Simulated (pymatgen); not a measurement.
# KRu₄O₈: X-ray and neutron lines compared

KRu₄O₈ in the tetragonal space group I4/m, with a = 9.866 Å and c = 3.131 Å. Both patterns were computed from this one structure by kinematic theory, for X-rays of 0.7749 Å and neutrons of 2.41 Å (nuclear scattering alone). The axis Q = 4π sin θ/λ doesn’t depend on the wavelength, so lines of the same planes stand at the same place.

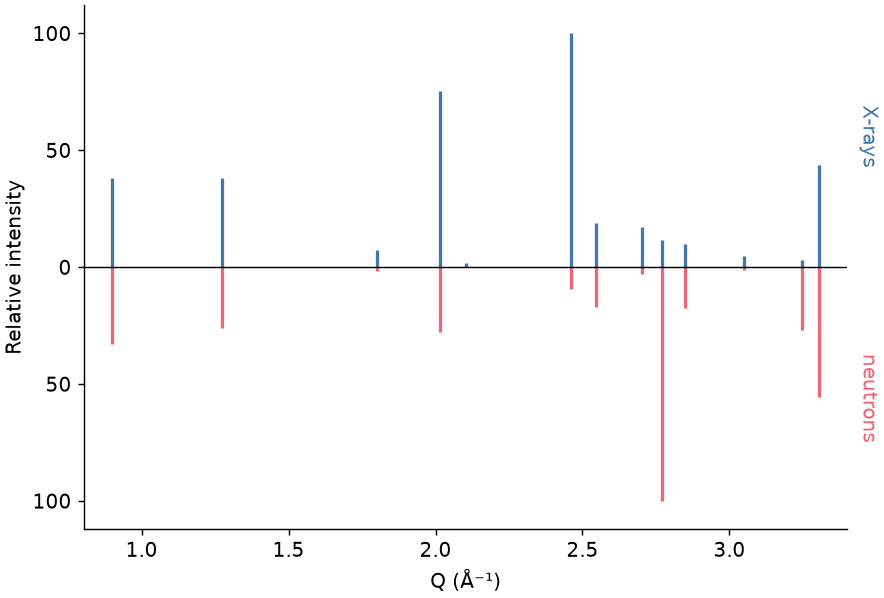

In the range that both cover, (211) (d = 2.553 Å) is the strongest line with X-rays and (301) (d = 2.268 Å) with neutrons. (301) goes from 12 % with X-rays to 100 % with neutrons. (211) goes from 100 % with X-rays to 10 % with neutrons. X-rays scatter from electrons, so Ru with 44 of them outweighs O with 8, and the atoms' scattering falls off towards high Q. Neutrons scatter from nuclei, without such a fall-off, and with scattering lengths that have nothing to do with the number of electrons: 7.0 fm for Ru, 3.7 fm for K and 5.8 fm for O. The X-ray pattern was computed with B factors of 0.2 to 0.4 Å², the neutron pattern with B factors of 0.2 to 0.4 Å². Both patterns are scaled to their strongest line in the range shown; lines under about 0.5 % are missing.

Wall times of the underlying runs (pymatgen, KRu4O8), all on 1 thread of Arm Neoverse V2, shared host:

| run | wall time |
| --- | --- |
| X-ray powder pattern | 1.3 s |
| neutron powder pattern | 1.5 s |
